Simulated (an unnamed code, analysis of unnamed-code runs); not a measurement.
**SrClF(001): segregation of Pb_Sr**

Question: does neutral Pb_Sr prefer the (001) surface of SrClF or the inside, and by how much? The same defect is put at one site in each of several layers from the top towards the middle of one slab. Model: a cell of 48 host atoms with 1 Sr taken out and 1 Pb put in.

Main program and level: unnamed code; plane-wave PAW DFT, PBEsol; a slab with vacuum, neutral defects.

### Step 1. The starting structure

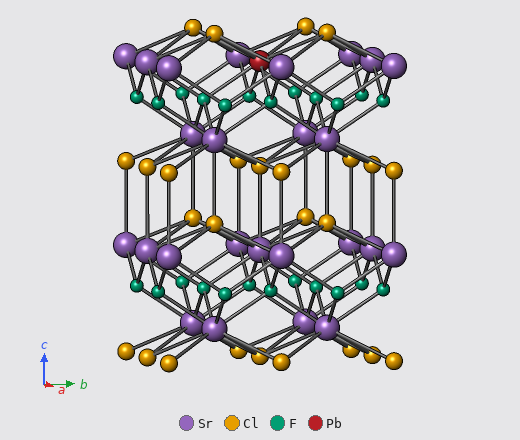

Start, viewed from the side, with the c axis up; strontium purple, chlorine orange, fluorine teal, lead red. Some periodic images of atoms are drawn too.

The cell holds 48 atoms: 15 Sr, 16 Cl, 16 F and 1 Pb. Its edges and angles: a = 8.259 Å, b = 8.259 Å, c = 25.000 Å, α = 90.0°, β = 90.0°, γ = 90.0°. It derives from SrClF (space group P4/nmm), repeated 2×2×1. Vacuum lies along c. Nearest the centre at fractional (0.751, 0.500, 0.691): Pb28 at 0.00 Å, F35 at 2.47 Å, F47 at 2.47 Å, F36 at 2.47 Å, F12 at 2.48 Å, Cl32 at 3.12 Å, Cl8 at 3.12 Å, Cl20 at 3.13 Å.

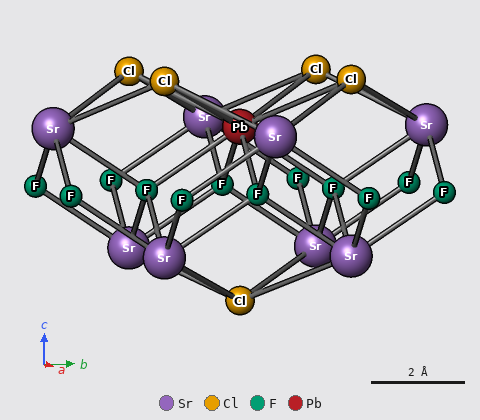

The atoms within 5 Å of the centre.

As a file:

```xyz
48
Lattice="8.2593 0.0000 0.0000 0.0000 8.2593 0.0000 0.0000 0.0000 25.0000" Properties=species:S:1:pos:R:3
Sr    4.1276    2.0625    7.7266
Sr    2.0676    4.1302   10.4506
Sr    4.1345    2.0644   14.5418
Sr    2.0705    4.1292   17.2661
Cl    2.0651    4.1324    6.6115
Cl    4.1345    2.0629   11.5086
Cl    2.0705    4.1283   13.4837
Cl    4.1351    2.0678   18.3838
F     2.0667    2.0652    9.0899
F     4.1314    4.1292    9.0895
F     2.0706    2.0647   15.9051
F     4.1358    4.1301   15.9044
Sr    4.1340    6.1953    7.7265
Sr    2.0655    8.2591   10.4535
Sr    4.1358    6.1924   14.5407
Sr    2.0698    8.2599   17.2668
Cl    2.0689    8.2640    6.6084
Cl    4.1319    6.1959   11.5081
Cl    2.0692    8.2601   13.4854
Cl    4.1429    6.1992   18.3852
F     2.0676    6.1961    9.0889
F     4.1316    8.2598    9.0889
F     2.0729    6.1947   15.9038
F     4.1364    8.2588   15.9045
Sr    8.2585    2.0643    7.7261
Sr    6.1958    4.1291   10.4508
Sr    8.2628    2.0644   14.5420
Pb    6.2018    4.1280   17.2676
Cl    6.1978    4.1312    6.6106
Cl    8.2602    2.0637   11.5094
Cl    6.1981    4.1307   13.4843
Cl    8.2640    2.0666   18.3825
F     6.1969    2.0640    9.0875
F     8.2610    4.1303    9.0902
F     6.1995    2.0651   15.9039
F     8.2665    4.1299   15.9039
Sr    8.2626    6.1944    7.7271
Sr    6.1954    8.2594   10.4536
Sr    8.2657    6.1947   14.5411
Sr    6.1980    8.2555   17.2669
Cl    6.1951    8.2583    6.6069
Cl    8.2632    6.1953   11.5081
Cl    6.1992    8.2568   13.4862
Cl    8.2719    6.1959   18.3834
F     6.1963    6.1956    9.0902
F     8.2617    8.2600    9.0876
F     6.2021    6.1930   15.9052
F     8.2650    8.2589   15.9047
```

The cell's shortest repeat is 8.3 Å.

### Step 2. The clean slab

The slab is cut stoichiometric, symmetric and without a dipole, at the in-plane lattice of the database's bulk structure, and all its atoms relax. Miller indices refer to pymatgen's conventional standard cell, whose axes can be ordered otherwise than in the space-group symbol.

File slab/input.yaml:

```yaml
crystal:
  lattice:
    - [4.129627, 0.0, 0.0]
    - [0.0, 4.129627, 0.0]
    - [0.0, 0.0, 25.0]
  atoms:
    - { symbol: Sr, position: [1.0, 0.5, 0.3045149] }
    - { symbol: Sr, position: [0.5, 1.0, 0.4164207] }
    - { symbol: Sr, position: [1.0, 0.5, 0.5835793] }
    - { symbol: Sr, position: [0.5, 1.0, 0.6954851] }
    - { symbol: Cl, position: [0.5, 1.0, 0.2613729] }
    - { symbol: Cl, position: [1.0, 0.5, 0.4595626] }
    - { symbol: Cl, position: [0.5, 1.0, 0.5404374] }
    - { symbol: Cl, position: [1.0, 0.5, 0.7386271] }
    - { symbol: F, position: [0.5, 0.5, 0.3604678] }
    - { symbol: F, position: [1.0, 1.0, 0.3604678] }
    - { symbol: F, position: [0.5, 0.5, 0.6395322] }
    - { symbol: F, position: [1.0, 1.0, 0.6395322] }
basis:
  ecutwfc: 420
  xc_grid: 2
hamiltonian:
  xc: pbesol
kpoints:
  mp_grid: { grid: [4, 4, 1] }
scf:
  occupations: { method: fermi_dirac, width: 0.01 }
  max_iter: 100
relax:
  f_tol: 0.01
  max_steps: 100
  random_displacement: { amplitude: 0.03, seed: 629 }
output:
  forces: true
  eigenvalues: true
```

Launch:

```sh
$ dft run input.yaml --threads 4 --pin off --max-ram 18841MiB --backend cpu --events-out ev --progress --plain --runs-dir out
```

Numbers of over 12 decimals in the logs are rounded to 6 here.

The log of the run:

```text
[... repeated set-up lines and file paths are left out, and long positions are rounded to six places ...]
The last accepted step is kept in <dir> (removed where the run ends without a failure and the disk answers)
Engine: dft, aarch64-unknown-linux-gnu
Pseudopotentials: kind: paw
Pseudopotential: Sr, paw, valence charge 10, recommended cutoff 420 eV (normal), Sr.paw
Pseudopotential: Cl, paw, valence charge 7, recommended cutoff 420 eV (normal), Cl.paw
Pseudopotential: F, paw, valence charge 7, recommended cutoff 420 eV (normal), F.paw
Functional definition: PBEsol
  exchange = pbesol_x
  correlation = pbesol_c
Crystal: 12 atoms, lattice volume = 426.345 Å³
Basis set: ecut = 420 eV, 8291 PW (Γ), exchange–correlation on 60×60×360 points (8 copies of the dense FFT grid, shifted against one another)
Bands: 60, of which v1, the nominal top of the filled ones, is band 48 counted from 1 (47 counted from 0)
Symmetry: 1 space group operations
k-points: 10 of 16 (time reversal used)
Non-local potential: Sr, projectors of the file, l = 0: 3, l = 1: 2, l = 2: 2
Non-local potential: Cl, projectors of the file, l = 0: 2, l = 1: 2, l = 2: 2
Non-local potential: F, projectors of the file, l = 0: 2, l = 1: 2, l = 2: 1
PAW form: soft (Blöchl's): semilocal exchange-correlation on the pseudo side does not see the compensation charge
PAW frozen core: Sr, regenerated for the run's functional, and the local potential with it (the file was generated under x = pbe(κ = 0.804, μ = 0.219515), c = pbe(β = 0.066725))
PAW frozen core: Cl, regenerated for the run's functional, and the local potential with it (the file was generated under x = pbe(κ = 0.804, μ = 0.219515), c = pbe(β = 0.066725))
PAW frozen core: F, regenerated for the run's functional, and the local potential with it (the file was generated under x = pbe(κ = 0.804, μ = 0.219515), c = pbe(β = 0.066725))
PAW one-centre angular grid: Sr, 110 points (default); XC on 64 Gauss nodes
PAW one-centre angular grid: Cl, 110 points (default); XC on 64 Gauss nodes
PAW one-centre angular grid: F, 110 points (default); XC on 64 Gauss nodes
Initial density: superposition of atomic densities (neutral atoms: chi_scale 0, normalization atom), corrected by the library's trained network
Initial wavefunctions: pseudopotential atomic-orbital guess
Functional: x = pbesol(κ = 0.804, μ = 0.123457), c = pbesol(β = 0.046)
SCF iter   1: F=—  HF=-21441.544293 eV  |F-HF|=—  |Δ(HF+E_count)|=         —  Δρ=6.78e-3  dr2=1.46e-1  ethr=1.77e-3  ⟨swp⟩=15.1  Hψ=4139  notcnv=0  defer=8
preconditioner: auto → Resta (q_TF=auto, 2.128 Å⁻¹)  ε∞=2.2  [insulator: Δε(μ)=5.582 eV  Ē_g=15.186 eV  σ=0.010 eV  W_gap=1.00  n_scr=60 (ndim 8)  ℏωp=16.9 eV  f_vac=0.423  D(μ)=0.00/eV (n_scr^D=0)  ε∞_Penn≈2.2  vacuum switching on, ρ_ref=1.7e-2 e/Å³]
[...]
relax step   5: F+E_penalty+E_count = -21441.56121960 eV  Δ(F+E_penalty+E_count) = -1.104e-4 eV  max|allowed force component| = 2.407e-3 eV/Å  Δτ_max = 0.0078 Å  (5 SCF iters, accepted)
SCF converged after 5 iterations
Free energy (F): -21441.561220 eV
Harris-Foulkes:  -21441.561220 eV  (|F-HF|=3.16e-8)
Internal energy: -21441.561220 eV  (E = F + TS)
E sigma→0 (E₀):  -21441.561220 eV
Fermi energy:    2.026034 eV
--- Per-component energies (eV) ---
  E_band       = -1013.085015
  E_kinetic    = 2452.151326
  E_local      = -51795.047578  (includes V_loc(G=0)·N_el)
  E_nonlocal   = 1224.166267
  E_hartree    = 24534.165866
  E_xc         = -1429.572378
  E_vxc        = -1543.159641  (∫ρ·V_xc dr)
  E_paw        = -13920.044402  (= ΣΔE_a)
  E_vpaw       = -419.548144  (= ΣTr[D̂ρ^β])
  E_aug_tail   = 0.008547  (compensation charges beyond the density's cutoff)
  E_ewald      = 17491.590243
  E_core_change = 1.020889  (= ΣΔE_core)
  E_smearing   = -0.000000  (= −TS)
  E_closure    = -0.000000  (closes the sum)
  Σ components = -21441.561220   (vs F -21441.561220, Δ=0.00e0)
--- Forces (eV/Å), atoms counted from 1 ---
  atom   1  Sr     0.00012464    -0.00077502    -0.00205574
  atom   2  Sr    -0.00013681    -0.00061468    -0.00167247
  atom   3  Sr    -0.00022208     0.00015443     0.00134676
  atom   4  Sr    -0.00045060     0.00035889     0.00240640
  atom   5  Cl     0.00084730     0.00103866     0.00081351
  atom   6  Cl    -0.00036364    -0.00027043     0.00049308
  atom   7  Cl     0.00045243     0.00025302    -0.00062640
  atom   8  Cl    -0.00041121    -0.00037379    -0.00071035
  atom   9  F      0.00042736     0.00036698     0.00093419
  atom  10  F      0.00022784     0.00051377     0.00097041
  atom  11  F     -0.00030143    -0.00018576    -0.00087920
  atom  12  F     -0.00019940    -0.00047082    -0.00102209
  max |Σ_I F_I| component: 5.59e-6 eV/Å
--- Band table (eV; the first three rows and the last of 10) ---
  k-point 0: bands = ["-32.8345", "-32.8344", "-32.6403", "-32.6385", [... 52 left out ...] "6.7689", "6.8871", "7.0030", "7.0222"]
  k-point 1: bands = ["-32.8254", "-32.8254", "-32.6339", "-32.6327", [... 52 left out ...] "7.0626", "7.0748", "7.0847", "7.2027"]
  [... further k-points left out ...]
--- Relaxed structure (5 steps of the walk, 5 accepted, 0 SCFs on fresh bases) ---
  F+E_penalty+E_count = -21441.56121960 eV   max|allowed force component| = 2.407e-3 eV/Å
  atoms:
    - { symbol: Sr, position: [1.000556, 0.499935, 0.308907] }
    - { symbol: Sr, position: [0.500658, 0.999971, 0.418024] }
    - { symbol: Sr, position: [1.001373, 0.500172, 0.581716] }
    - { symbol: Sr, position: [0.501462, 1.000182, 0.690828] }
    - { symbol: Cl, position: [0.500382, 0.999687, 0.264067] }
    - { symbol: Cl, position: [1.000866, 0.500035, 0.460378] }
    - { symbol: Cl, position: [0.501140, 1.000097, 0.539363] }
    - { symbol: Cl, position: [1.001538, 0.500283, 0.735666] }
    - { symbol: F, position: [0.500593, 0.499891, 0.363434] }
    - { symbol: F, position: [1.000574, 0.999910, 0.363434] }
    - { symbol: F, position: [0.501436, 0.500192, 0.636302] }
    - { symbol: F, position: [1.001409, 1.000220, 0.636304] }
```

Wall time 26 s (4 threads of Arm Neoverse V2, shared host); peak memory 0.9 GiB; 100 s of CPU time.

The steps of the relaxation:

| step | energy less that of the first step (eV) | largest force component (eV/Å) |
| --- | --- | --- |
| 1 | 0.0000 | 0.4417 |
| 2 | -0.0283 | 0.3768 |
| 3 | -0.0569 | 0.0167 |
| 4 | -0.0569 | 0.0167 |
| 5 | -0.0570 | 0.0024 |

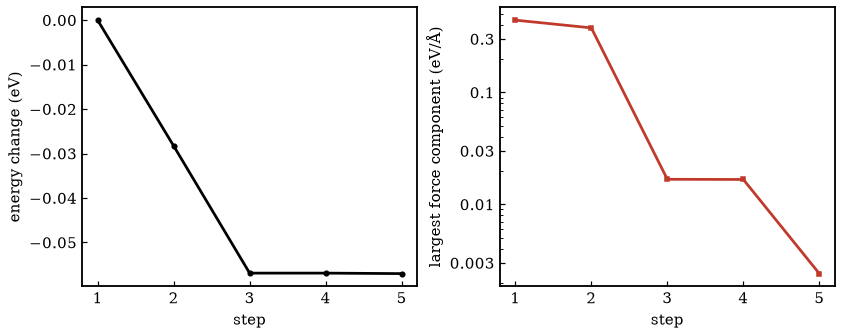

Energy and largest force along the relaxation.

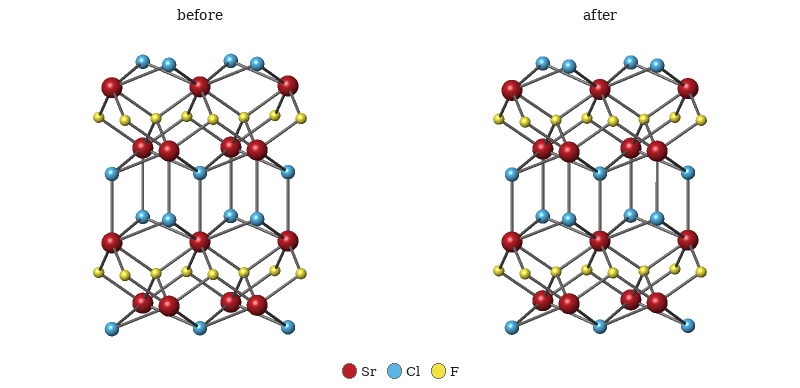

Before and after, at one scale.

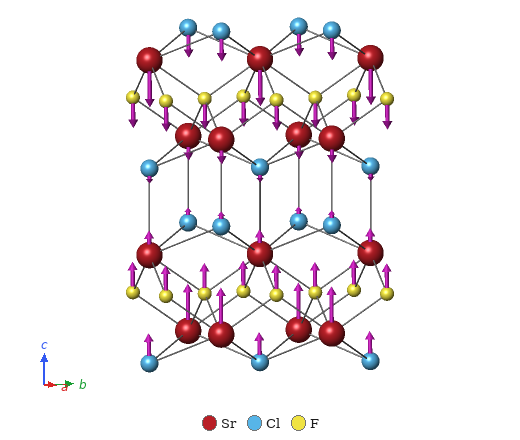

Displacements in the relaxation from the typed sites, exaggerated, the mean shift taken out; the longest in the cell stands for 0.11 Å. 1×2×1 cells are drawn. Some periodic images of atoms are drawn too.

The atoms that moved most (Å, from the sites as typed, ahead of the random displacement, the mean shift of all atoms taken out):

| atom | dx | dy | dz | length |
| --- | --- | --- | --- | --- |
| Sr4 | 0.002 | 0.001 | -0.113 | 0.113 |
| Sr1 | -0.002 | 0.000 | 0.113 | 0.113 |
| F11 | 0.002 | 0.001 | -0.077 | 0.077 |
| F9 | -0.002 | -0.001 | 0.077 | 0.077 |
| F10 | -0.002 | -0.001 | 0.077 | 0.077 |
| F12 | 0.002 | 0.001 | -0.077 | 0.077 |
| Cl8 | 0.002 | 0.001 | -0.071 | 0.071 |
| Cl5 | -0.003 | -0.001 | 0.071 | 0.071 |

With the common shift taken out, atoms move by up to 0.11 Å from the bulk-cut sites, and by up to 0.11 Å along the normal.

On a dense mesh the slab's energy differs by under 1 meV an atom, so the sampling is kept; the layers are compared at one sampling, where most of this error should cancel, which was not tested.

### Step 3. Does the supercell reconstruct?

The clean supercell is relaxed from displaced atoms, since a reconstruction that only the larger cell allows would otherwise be counted to the defect.

File pristine.relax/input.yaml:

```yaml
crystal:
  lattice:
    - [8.259254, 0.0, 0.0]
    - [0.0, 8.259254, 0.0]
    - [0.0, 0.0, 25.0]
  atoms:
    - { symbol: Sr, position: [0.50027777, 0.24996737, 0.30890652] }
    - { symbol: Sr, position: [0.25032885, 0.4999854, 0.41802392] }
    - { symbol: Sr, position: [0.50068648, 0.2500861, 0.58171557] }
    - { symbol: Sr, position: [0.25073088, 0.50009116, 0.69082762] }
[... 38 atom lines left out ...]
    - { symbol: Cl, position: [0.75056984, 1.00004832, 0.5393625] }
    - { symbol: Cl, position: [1.00076879, 0.75014144, 0.73566634] }
    - { symbol: F, position: [0.75029673, 0.74994545, 0.36343398] }
    - { symbol: F, position: [1.00028713, 0.9999551, 0.36343362] }
    - { symbol: F, position: [0.75071811, 0.75009582, 0.63630227] }
    - { symbol: F, position: [1.00070451, 1.00011014, 0.63630371] }
basis:
  ecutwfc: 420
  xc_grid: 2
hamiltonian:
  xc: pbesol
kpoints:
  mp_grid: { grid: [2, 2, 1] }
scf:
  occupations: { method: fermi_dirac, width: 0.01 }
  max_iter: 80
output:
  forces: true
relax:
  f_tol: 0.015
  max_steps: 80
  random_displacement: { amplitude: 0.05, seed: 638 }
```

The log of the run:

```text
[...]
Crystal: 48 atoms, lattice volume = 1705.382 Å³
Basis set: ecut = 420 eV, 33323 PW (Γ), exchange–correlation on 120×120×360 points (8 copies of the dense FFT grid, shifted against one another)
Bands: 240, of which v1, the nominal top of the filled ones, is band 192 counted from 1 (191 counted from 0)
Symmetry: 1 space group operations
k-points: 4
[...]
SCF iter   1: F=—  HF=-85766.124961 eV  |F-HF|=—  |Δ(HF+E_count)|=         —  Δρ=6.98e-3  dr2=6.25e-1  ethr=1.77e-3  ⟨swp⟩=12.8  Hψ=6491  notcnv=0  defer=60
[...]
SCF iter   6: F=-85765.958338 eV  HF=-85765.958337 eV  |F-HF|=5.26e-7  |Δ(HF+E_count)|=   1.38e-5  Δρ=1.22e-5  dr2=1.75e-6  ethr=1.46e-9  ⟨swp⟩=5.0  Hψ=3657  notcnv=0
SCF 1 converged in 6 iterations: F = -85765.958338 eV  dr2 = 1.75e-6
[...]
- { symbol: Cl, position: [0.500015, 0.750653, 0.460587] }
    - { symbol: Cl, position: [0.250271, 1.000576, 0.539680] }
    - { symbol: Cl, position: [0.501343, 0.751042, 0.735672] }
    - { symbol: F, position: [0.250068, 0.750671, 0.363821] }
    - { symbol: F, position: [0.499970, 1.000533, 0.363822] }
    - { symbol: F, position: [0.250709, 0.750498, 0.636415] }
    - { symbol: F, position: [0.500558, 1.000418, 0.636447] }
[...]
- { symbol: Sr, position: [1.000137, 0.750460, 0.309348] }
    - { symbol: Sr, position: [0.749856, 1.000491, 0.418410] }
    - { symbol: Sr, position: [1.000521, 0.750503, 0.581910] }
    - { symbol: Sr, position: [0.750167, 1.000022, 0.690939] }
    - { symbol: Cl, position: [0.749814, 1.000360, 0.264541] }
    - { symbol: Cl, position: [1.000207, 0.750576, 0.460589] }
    - { symbol: Cl, position: [0.750316, 1.000177, 0.539712] }
    - { symbol: Cl, position: [1.001268, 0.750642, 0.735600] }
    - { symbol: F, position: [0.749964, 0.750617, 0.363871] }
    - { symbol: F, position: [1.000029, 1.000560, 0.363770] }
    - { symbol: F, position: [0.750663, 0.750301, 0.636471] }
    - { symbol: F, position: [1.000426, 1.000424, 0.636453] }
[key lines of the parts left out:]
SCF converged after 5 iterations
Free energy (F): -85766.244225 eV
Fermi energy:    2.027930 eV
```

The job ended after 82 s (4 threads; peak memory 6.5 GiB).

Atoms end at most 0.01 Å from the small cell's positions, so the small cell's structure is at least a local minimum.

[end of part 1 of 2]

[Logs are printed without paths, hosts, clocks, repeated set-up lines and the standing remarks that a program may print on its own settings, such as how far it seeks lower states.]

[Hosts, paths, dates, database ids (printed as entryN), source tags and the programs' standing remarks are cut or masked in the printed files.]

[Maps of the electrostatic potential energy from the unnamed code leave out the sawtooth potential of an applied field or a dipole correction, so their vacuum need not be flat.]
